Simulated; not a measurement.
# Sharvin conductance of Co (P6_3/mmc)

Wanted: the ballistic conductance of Co (P6_3/mmc) along low-index directions, as a figure of merit for narrow wires.

Calculated with an electronic-structure code; plane-wave DFT, PBE, PAW files, collinear spin; ballistic transport by layer matching (Landauer), zero bias.

### Step 1. Set-up

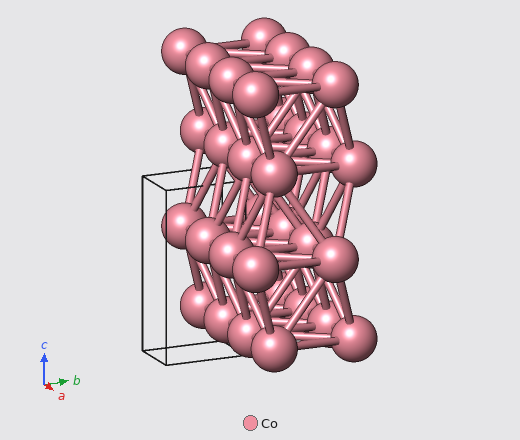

The starting structure, seen slightly off an axis (cobalt pink). 4×2×2 cells are drawn.

### Step 2. The bulk crystal

A single point of the primitive cell comes first: the pressure, the moment and the density of states show where the cell and the Fermi level stand, and the states by energy give velocity sums over the whole Fermi surface.

input.yaml

```yaml
crystal:
  lattice:
    - [2.5054, 0.0, 0.0]
    - [-1.2527, 2.1697400466, 0.0]
    - [0.0, 0.0, 4.0893]
  atoms:
    - { symbol: Co, position: [0.3333333333, 0.6666666667, 0.25], spin: 2.0 }
    - { symbol: Co, position: [0.6666666667, 0.3333333333, 0.75], spin: 2.0 }
magnetization:
  spin_polarized: true
hamiltonian:
  xc: pbe
scf:
  occupations: { method: fermi_dirac, width: 0.1 }
kpoints:
  mp_grid: { grid: [19, 19, 10] }
output:
  states_by_energy: { minimum_broadening: 0.025 }
  dos: { projected: false, e_range: [-8, 6], de: 0.05 }
  forces: true
  stress: true
```

Command:

```bash
$ dft run input.yaml --threads 4 --pin off --max-ram 15360MiB --backend cpu --events-out ev --progress --plain --runs-dir out
```

Numbers of over 12 decimals in the logs are rounded to 6 here.

Output:

```text
Engine: dft, x86_64-unknown-linux-gnu
Pseudopotentials: kind: paw
Pseudopotential: Co, paw, valence charge 17, recommended cutoff 420 eV (normal), Co.paw
Functional definition: PBE
  parameter kappa = 0.804
  parameter beta = 0.066725
  exchange = pbe_x(kappa = kappa, mu = beta*pi^2/3)
  correlation = pbe_c(beta = beta)
Crystal: 2 atoms, lattice volume = 22.230 Å³
Basis set: ecut = 420 eV, 427 PW (Γ), exchange–correlation on 36×36×60 points (8 copies of the dense FFT grid, shifted against one another)
Bands: 23, of which v1, the nominal top of the filled ones, is band 17 counted from 1 (16 counted from 0)
Symmetry: 24 space group operations
Space group: P63/mmc (ITA 194), of the structure as read, at distance tolerance 2.8e-5 Å
Magnetic group: BNS 194.263 (UNI 1493), of the structure as read, at distance tolerance 2.8e-5 Å
k-points: 240 of 3610
Non-local potential: Co, projectors of the file, l = 0: 3, l = 1: 2, l = 2: 3, l = 3: 1
PAW form: soft (Blöchl's): semilocal exchange-correlation on the pseudo side does not see the compensation charge
PAW one-centre angular grid: Co, 590 points (default); XC on 64 Gauss nodes
Initial density: superposition of atomic densities (chi_scale 0.1, normalization cell)
Starting moments: Σ|m| = 4 μB on 2 of 2 sites
Initial wavefunctions: pseudopotential atomic-orbital guess
Functional: x = pbe(κ = 0.804, μ = 0.219515), c = pbe(β = 0.066725)
SCF iter   1: F=—  HF=-10251.715439 eV  |F-HF|=—  |Δ(HF+E_count)|=         —  Δρ=7.70e-2 (↑5.44e-2 ↓7.70e-2)  dr2=2.16e0  dr2_m=5.61e-2  M=3.481 μB ∫|m|=3.634 μB  β_m=0.30  ethr=3.10e-3  ⟨swp⟩=4.9  Hψ=40427  notcnv=0
Mixer restart at iter 1: flushing history
preconditioner: auto → none  [metal: Δε(μ)=0.003 eV  Ē_g=8.956 eV  σ=0.100 eV  W_gap=0.01  n_scr=8 (ndim 8)  ℏωp=33.4 eV  f_vac=0.000  D(μ)=1.84/eV (n_scr^D=22)  sad-step TF]
SCF iter   2: F=—  HF=-10251.060164 eV  |F-HF|=—  |Δ(HF+E_count)|=   6.55e-1  Δρ=2.87e-2 (↑1.12e-2 ↓2.87e-2)  dr2=1.43e-1  dr2_m=5.52e-2  M=3.493 μB ∫|m|=3.692 μB  β_m=0.35  ethr=3.10e-3  ⟨swp⟩=2.6  Hψ=20692  notcnv=0  defer=50
SCF iter   3: F=—  HF=-10251.573016 eV  |F-HF|=—  |Δ(HF+E_count)|=   5.13e-1  Δρ=1.59e-2 (↑1.59e-2 ↓7.34e-3)  dr2=1.87e-2  dr2_m=1.83e-2  M=3.429 μB ∫|m|=3.674 μB  β_m=0.52  ethr=4.19e-4  ⟨swp⟩=2.2  Hψ=14724  notcnv=0  defer=50
SCF iter   4: F=—  HF=-10252.097266 eV  |F-HF|=—  |Δ(HF+E_count)|=   5.24e-1  Δρ=1.46e-2 (↑1.46e-2 ↓1.08e-2)  dr2=7.24e-2  dr2_m=3.47e-3  M=3.357 μB ∫|m|=3.643 μB  β_m=0.76  ethr=5.50e-5  ⟨swp⟩=2.5  Hψ=20338  notcnv=0  defer=50
SCF iter   5: F=—  HF=-10252.314027 eV  |F-HF|=—  |Δ(HF+E_count)|=   2.17e-1  Δρ=2.22e-3 (↑2.22e-3 ↓2.13e-3)  dr2=2.18e-3  dr2_m=2.24e-4  M=3.290 μB ∫|m|=3.610 μB  β_m=0.88  ethr=5.50e-5  ⟨swp⟩=2.0  Hψ=22107  notcnv=0  defer=50
SCF iter   6: F=—  HF=-10252.325178 eV  |F-HF|=—  |Δ(HF+E_count)|=   1.12e-2  Δρ=5.26e-4 (↑5.26e-4 ↓2.86e-4)  dr2=4.13e-5  dr2_m=1.11e-5  M=3.271 μB ∫|m|=3.604 μB  β_m=0.94  ethr=6.40e-6  ⟨swp⟩=2.1  Hψ=23053  notcnv=0  defer=50
SCF iter   7: F=—  HF=-10252.325283 eV  |F-HF|=—  |Δ(HF+E_count)|=   1.05e-4  Δρ=1.09e-4 (↑1.09e-4 ↓5.41e-5)  dr2=5.06e-7  dr2_m=1.24e-6  M=3.268 μB ∫|m|=3.603 μB  β_m=0.97  ethr=1.21e-7  ⟨swp⟩=1.5  Hψ=12098  notcnv=0  defer=50
SCF iter   8: F=—  HF=-10252.325284 eV  |F-HF|=—  |Δ(HF+E_count)|=   1.41e-6  Δρ=1.23e-5 (↑1.23e-5 ↓7.19e-6)  dr2=5.73e-9  dr2_m=1.58e-8  M=3.268 μB ∫|m|=3.603 μB  β_m=0.99  ethr=1.49e-9  ⟨swp⟩=1.8  Hψ=13224  notcnv=0  defer=50
SCF iter   9: F=-10252.325284 eV  HF=-10252.325284 eV  |F-HF|=3.70e-9  |Δ(HF+E_count)|=   2.56e-8  Δρ=3.99e-6 (↑2.05e-6 ↓3.99e-6)  dr2=5.06e-9  dr2_m=2.01e-10  M=3.268 μB ∫|m|=3.603 μB  ethr=1.68e-11  ⟨swp⟩=1.8  Hψ=33473  notcnv=0
SCF 1 converged in 9 iterations: F = -10252.325284 eV  dr2 = 5.06e-9
  greatest PAW one-centre occupation: 1.001 electrons in one spin orbital (limit 2), on the Co atom at site 1 (counted from 0), in its partial waves of l = 1
the search or the solves at the SCF's close seem to have found levels that the self-consistency loop had missed (the run counts 1). By its estimate they hold under 1e-12 electrons; where the run keeps them, the occupations were computed again with them
NSCF: frozen V_eff on 8 k-points
SCF converged after 9 iterations
Magnetization: 3.2678 μB (18.6339 up, 15.3661 down)
Absolute magnetization: 3.6042 μB (∫|ρ↑−ρ↓|, with the PAW one-centre terms)
Spin contamination: 0.0590 ħ² per cell (⟨S²⟩ above its minimum at these occupations)
Per-site moments (μB) at R_I (Å): [(1.710673, 1.033141), (1.710673, 1.033141)]
Free energy (F): -10252.325284 eV
Harris-Foulkes:  -10252.325284 eV  (|F-HF|=3.70e-9)
Internal energy: -10252.261864 eV  (E = F + TS)
E sigma→0 (E₀):  -10252.293574 eV
Entropy (-TS):   -0.063420 eV (-31.710 meV/atom)
Fermi energy:    18.171341 eV
--- Per-component energies (eV) ---
  E_band       = -504.946236
  E_kinetic    = 905.768862
  E_local      = -5733.574065  (includes V_loc(G=0)·N_el)
  E_nonlocal   = 908.446201
  E_hartree    = 2400.407941
  E_xc         = -317.475163
  E_vxc        = -409.641901  (∫ρ·V_xc dr)
  E_paw        = -3030.195414  (= ΣΔE_a)
  E_vpaw       = -976.754487  (= ΣTr[D̂ρ^β])
  E_aug_tail   = 0.000155  (compensation charges beyond the density's cutoff)
  E_ewald      = -5385.640382
  E_smearing   = -0.063420  (= −TS)
  E_closure    = 0.000000  (closes the sum)
  Σ components = -10252.325284   (vs F -10252.325284, Δ=0.00e0)
--- Forces (eV/Å), atoms counted from 1 ---
  atom   1  Co    -0.00000000     0.00000000     0.00000000
  atom   2  Co     0.00000000    -0.00000000     0.00000000
  max |Σ_I F_I| component: 0.00e0 eV/Å
--- Stress (GPa, compression-positive) ---
       -3.674016      -0.000000       0.000000
       -0.000000      -3.674016       0.000000
        0.000000       0.000000      -5.862709
  P = ⅓ Tr σ = -4.4036 GPa (-44.036 kbar)
--- Band table (eV; the first three rows and the last of 480) ---
  k-point 0 ↑: bands = [... 13 lower, 15.8849, 15.8849, 16.2486, 16.2486, 17.2865, 17.2865, 17.8958, 24.1126, ... 2 higher]
  k-point 1 ↑: bands = [... 13 lower, 15.8594, 15.8594, 16.3076, 16.3076, 17.2809, 17.2809, 17.4965, 24.7095, ... 2 higher]
  k-point 2 ↑: bands = [... 13 lower, 15.7910, 15.7910, 16.4526, 16.4526, 16.6535, 17.2587, 17.2587, 26.1719, ... 2 higher]
  k-point 239 ↓: bands = [... 13 lower, 16.4549, 18.0055, 18.0055, 19.2543, 19.2543, 24.0467, 24.0467, 26.2546, ... 2 higher]
```

It took 4.8 min on 4 threads of Intel Xeon 6975P-C (Granite Rapids), shared host; peak memory 1.5 GiB.

Reading the cycles: dr2 is the Hartree energy of the density residual (eV), the measure of convergence; HF is the Harris–Foulkes estimate of the energy, which meets the free energy F at convergence.

This step gave:

- free energy: -10252.3253 eV
- energy at zero smearing: -10252.2936 eV
- Fermi energy: 18.17 eV
- magnetization: 3.268 μB
- absolute magnetization: 3.604 μB
- site moments: 1.711, 1.711 μB
- pressure: -4.404 GPa

The density of states has structure finer than the step of the table below, so its rows give means over 0.5 eV, whole bins alone (the curve runs from -8 to 1.05 eV). Peaks (eV: height): total -3.35: 3.64, -2.25: 5.89, -0.70: 7.73; up -4.25: 2.31, -3.80: 2.07, -3.35: 2.55, -2.80: 3.27, -2.25: 3.78, -0.70: 4.78; down -2.95: 1.61, -2.05: 2.37, -0.65: 2.99.

Cut short of the highest computed levels, where the bands run out. The density of states by energy, zero at the Fermi level; means over each step; values in states/eV a cell:

```csv
energy (eV),total,up,down
-7.5,0.177,0.0897,0.0870
-7.0,0.222,0.114,0.108
-6.5,0.275,0.145,0.130
-6.0,0.348,0.192,0.157
-5.5,0.486,0.294,0.192
-5.0,1.10,0.858,0.246
-4.5,1.88,1.52,0.357
-4.0,2.41,1.70,0.714
-3.5,3.07,2.14,0.938
-3.0,3.16,1.87,1.29
-2.5,4.48,2.99,1.49
-2.0,4.23,2.53,1.70
-1.5,3.38,1.91,1.47
-1.0,5.71,3.18,2.54
-0.5,3.89,1.45,2.44
0.0,1.84,0.315,1.52
0.5,1.93,0.306,1.62
```

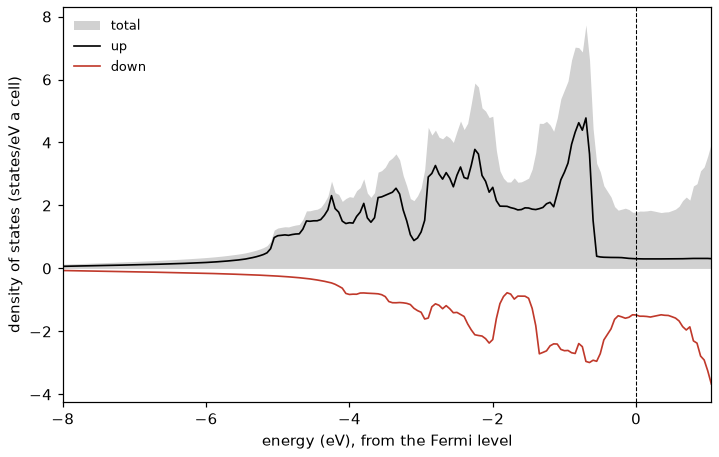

Density of states against energy. Down spins are drawn negative.

The pressure of -4.4 GPa shows that this functional would shrink the cell, by an amount that the stiffness sets; the lattice is kept as given.

### Step 3. Current along the normal of (001)

The cell is set up so that its first two vectors span the (001) plane. A perfect crystal passes every channel, so the count of right-moving states at the Fermi level is the result. The mesh across the current, 38×38, is finer than the density's, because channels open and close sharply across the zone. Energies from -0.27 to 0.27 eV in steps of 0.036 eV cover the slope of the Fermi function at 300 K, so the program can form a conductance.

input.yaml, the sections that differ from step 2:

```yaml
crystal:
  lattice:
    - [2.5054, 0.0, 0.0]
    - [-1.2527, 2.1697400466, 0.0]
    - [0.0, 0.0, 4.0893]
  atoms:
    - { symbol: Co, position: [0.6666666667, 0.3333333333, 0.25], spin: 2.0 }
    - { symbol: Co, position: [0.3333333333, 0.6666666667, 0.75], spin: 2.0 }
kpoints:
  mp_grid: { grid: [18, 18, 10] }
output:
  transmission:
    leads: [[0, 0]]
    kmesh: [38, 38]
    e_range: [-0.27, 0.27]
    de: 0.036
# magnetization, hamiltonian, scf: as in step 2
```

Output:

```text
[...]
Crystal: 2 atoms, lattice volume = 22.230 Å³
Basis set: ecut = 420 eV, 427 PW (Γ)
Bands: 23, of which v1, the nominal top of the filled ones, is band 17 counted from 1 (16 counted from 0)
Symmetry: 24 space group operations
[...]
k-points: 222 of 3240
[...]
Starting moments: Σ|m| = 4 μB on 2 of 2 sites
[...]
SCF iter   1: F=—  HF=-10251.715054 eV  |F-HF|=—  |Δ(HF+E_count)|=         —  Δρ=7.70e-2 (↑5.45e-2 ↓7.70e-2)  dr2=2.16e0  dr2_m=5.60e-2  M=3.481 μB ∫|m|=3.634 μB  β_m=0.30  ethr=3.10e-3  ⟨swp⟩=4.9  Hψ=37384  notcnv=0
[...]
SCF iter  10: F=-10252.325353 eV  HF=-10252.325353 eV  |F-HF|=1.82e-12  |Δ(HF+E_count)|=   6.35e-9  Δρ=8.26e-7 (↑3.77e-7 ↓8.26e-7)  dr2=1.00e-10  dr2_m=5.06e-11  M=3.242 μB ∫|m|=3.583 μB  ethr=9.55e-11  ⟨swp⟩=1.5  Hψ=27482  notcnv=0
SCF 1 converged in 10 iterations: F = -10252.325353 eV  dr2 = 1.00e-10
[...]
transmission: 168 of 1680 steps passed
transmission: 336 of 1680 steps passed
[...]
transmission: 1680 of 1680 steps passed
SCF converged after 10 iterations
Magnetization: 3.2423 μB (18.6212 up, 15.3788 down)
Absolute magnetization: 3.5838 μB (∫|ρ↑−ρ↓|, with the PAW one-centre terms)
[...]
Per-site moments (μB) at R_I (Å): [(1.698988, 1.033141), (1.698988, 1.033141)]
Free energy (F): -10252.325353 eV
[...]
Internal energy: -10252.262804 eV  (E = F + TS)
E sigma→0 (E₀):  -10252.294079 eV
Entropy (-TS):   -0.062548 eV (-31.274 meV/atom)
Fermi energy:    18.174505 eV
[...]
--- Band table (eV; the first three rows and the last of 444) ---
  k-point 0 ↑: bands = [... 13 lower, 15.8918, 15.8918, 16.2550, 16.2550, 17.2931, 17.2931, 17.8982, 24.1179, ... 2 higher]
  k-point 1 ↑: bands = [... 13 lower, 15.8663, 15.8663, 16.3141, 16.3141, 17.2876, 17.2876, 17.4993, 24.7145, ... 2 higher]
  k-point 2 ↑: bands = [... 13 lower, 15.7979, 15.7979, 16.4591, 16.4591, 16.6572, 17.2654, 17.2654, 26.1765, ... 2 higher]
  k-point 221 ↓: bands = [... 13 lower, 16.4512, 17.9987, 17.9987, 19.2411, 19.2411, 24.3440, 24.3440, 25.9962, ... 2 higher]
--- Transmission ---
  basis      : 55 plane waves across, 6 finite elements along
  points     : 140, standing for a mesh of 38 x 38
  filling    : by the input's occupations and mesh, since the crystals that have channels conduct as metals do. If one of these is a semiconductor, that mesh has misplaced its level
  energies   : 16 from -0.270000 to 0.270000 eV about the Fermi level, 0.036000 eV apart; the leads are filled to 0.000000 eV, and channels, transmission and decay are at 0.018000 eV
  crystal 0  : Co2, at the sites [0, 0], period 4.0893 Å: whole cells are its period
    offset         : up to 0.0000 Å between an atom of the period and one for which it stands
    filled         : 9.4 meV over the level at which it is neutral
    channels       : 5.650970e-1 up, 1.308172e0 down
    conductance    : 1.3379e15 S/m² at 300 K; may be off by some 0.0 % by where its bands' edges are placed, 2.3 % from the k-mesh, 0.0 % from the distance to neutral
    slowest decay  : 0.0423 /Å at (0.4211, 0.0263)
```

The job ended after 25 s (4 threads; peak memory 0.53 GiB).

This step gave:

```
free energy                                : -10252.3254 eV
energy at zero smearing                    : -10252.2941 eV
magnetization                              : 3.242 μB
absolute magnetization                     : 3.584 μB
site moments                               : 1.699, 1.699 μB
cell area                                  : 5.436 Å²
ballistic conductance of the lead          : 1.34e15 S/m²
estimated errors of the lead's conductance : 0, 2.3, 0 % (band edges, k-mesh, distance from neutral)
lead conductance per cell                  : 0.9387 G₀
```

Per spin. The open channels, zone mean by energy, zero at the Fermi level:

```csv
energy (eV),lead up,lead down
-0.270,0.540,1.22
-0.234,0.540,1.27
-0.198,0.540,1.26
-0.162,0.557,1.27
-0.126,0.578,1.31
-0.090,0.578,1.32
-0.054,0.573,1.34
-0.018,0.565,1.29
0.018,0.565,1.31
0.054,0.582,1.31
0.090,0.598,1.30
0.126,0.594,1.30
0.162,0.619,1.29
0.198,0.652,1.29
0.234,0.648,1.24
0.270,0.640,1.26
```

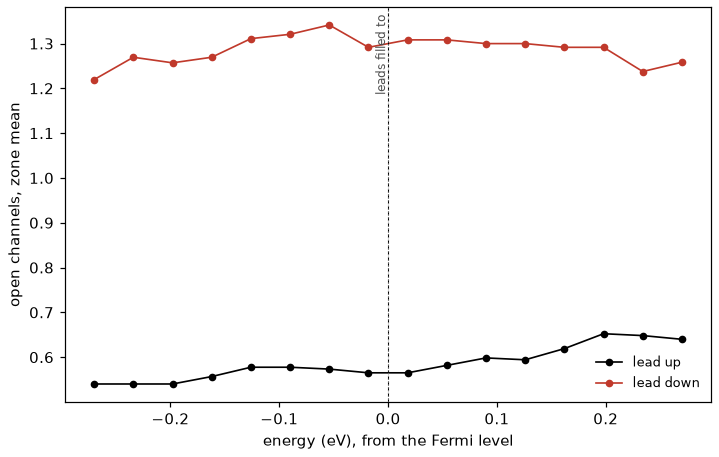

Open channels, zone mean against energy.

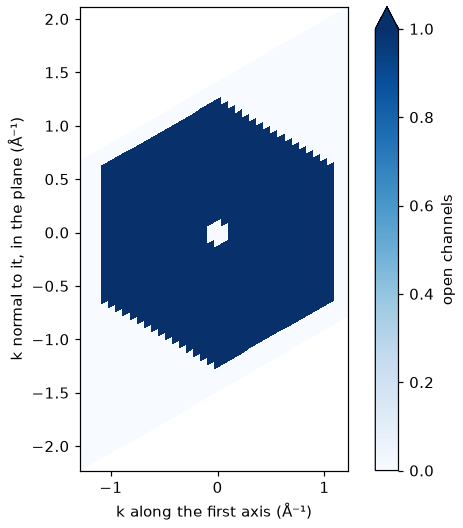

Open channels over k1 and k2. At -0.0180 eV from the Fermi level (the log's summary may quote the solved energy on the other side of it), spin up.

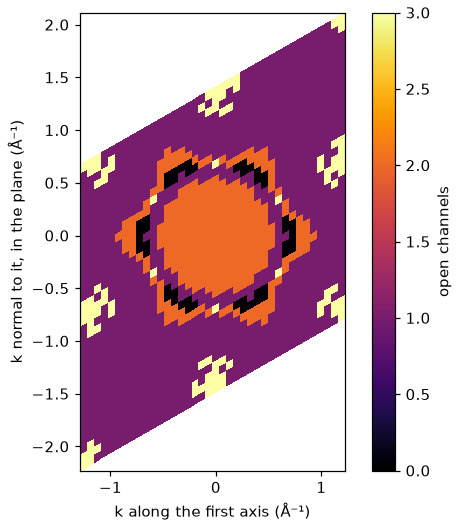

Open channels over k1 and k2. At -0.0180 eV from the Fermi level (the log's summary may quote the solved energy on the other side of it), spin down.

Spin up, k parallel (0, 0); listed up to 1.5 Å⁻¹. The Im kz of the slowest decaying states by energy, zero at the Fermi level:

```csv
energy (eV),decay 1 (Å⁻¹),decay 2 (Å⁻¹),decay 3 (Å⁻¹)
-0.270,0.0184,0.737,1.10
-0.234,0.0472,0.750,1.11
-0.198,0.0638,0.762,1.11
-0.162,0.0767,0.773,1.12
-0.126,0.0876,0.784,1.12
-0.090,0.0970,0.795,1.13
-0.054,0.105,0.805,1.13
-0.018,0.113,0.815,1.14
0.018,0.120,0.825,1.15
0.054,0.127,0.835,1.15
0.090,0.133,0.844,1.16
0.126,0.139,0.853,1.16
0.162,0.144,0.862,1.17
0.198,0.149,0.870,1.17
0.234,0.154,0.879,1.18
0.270,0.158,0.887,1.18
```

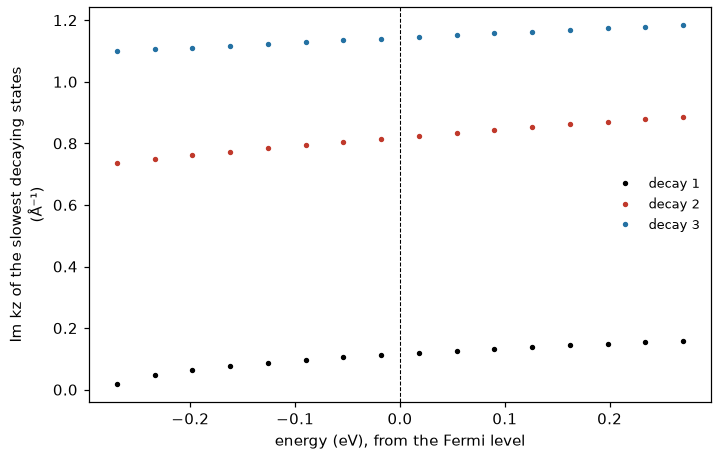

Im kz of the slowest decaying states against energy.

Spin down, k parallel (0, 0); listed up to 1.5 Å⁻¹. Table of Im kz of the slowest decaying states by energy, zero at the Fermi level:

```csv
energy (eV),decay 1 (Å⁻¹),decay 2 (Å⁻¹),decay 3 (Å⁻¹),decay 4 (Å⁻¹)
-0.270,0.0844,0.220,0.430,0.657
-0.234,0.100,0.197,0.448,0.670
-0.198,0.113,0.170,0.465,0.683
-0.162,0.125,0.133,0.480,0.695
-0.126,0.0770,0.135,0.493,0.707
-0.090,0.144,0.506,0.719,-
-0.054,0.153,0.517,0.730,-
-0.018,0.161,0.528,0.742,-
0.018,0.168,0.537,0.752,-
0.054,0.175,0.546,0.763,-
0.090,0.181,0.554,0.773,-
0.126,0.187,0.562,0.783,-
0.162,0.193,0.568,0.793,-
0.198,0.198,0.574,0.803,-
0.234,0.203,0.579,0.812,-
0.270,0.208,0.584,0.821,-
```

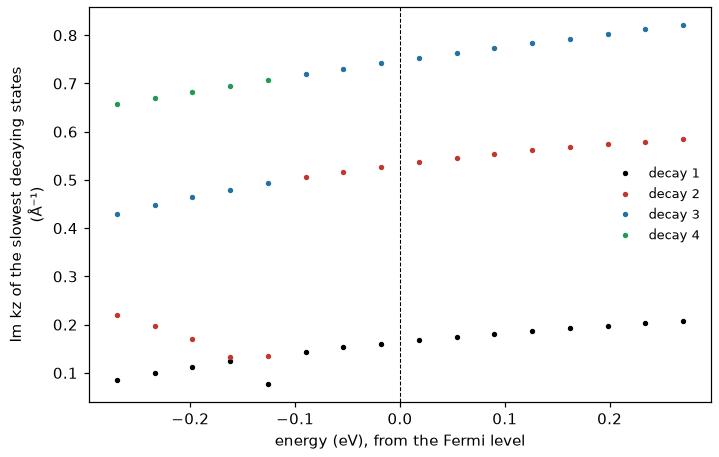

Im kz of the slowest decaying states against energy.

The program's largest error estimate for it is 2.3 %, from the k-mesh.

By hand: G/A = G0 N/A = 7.748×10⁻⁵ S × 0.9387 / 5.436×10⁻²⁰ m² = 1.34×10¹⁵ S/m², with N the thermal mean of the channels per spin.

(Continued in part 2 of 5.)

[Logs are printed without paths, hosts, clocks, repeated set-up lines and the standing remarks that a program may print on its own settings, such as how far it seeks lower states.]

[Hosts, paths, dates, database ids (printed as entryN), source tags and the programs' standing remarks are cut or masked in the printed files.]
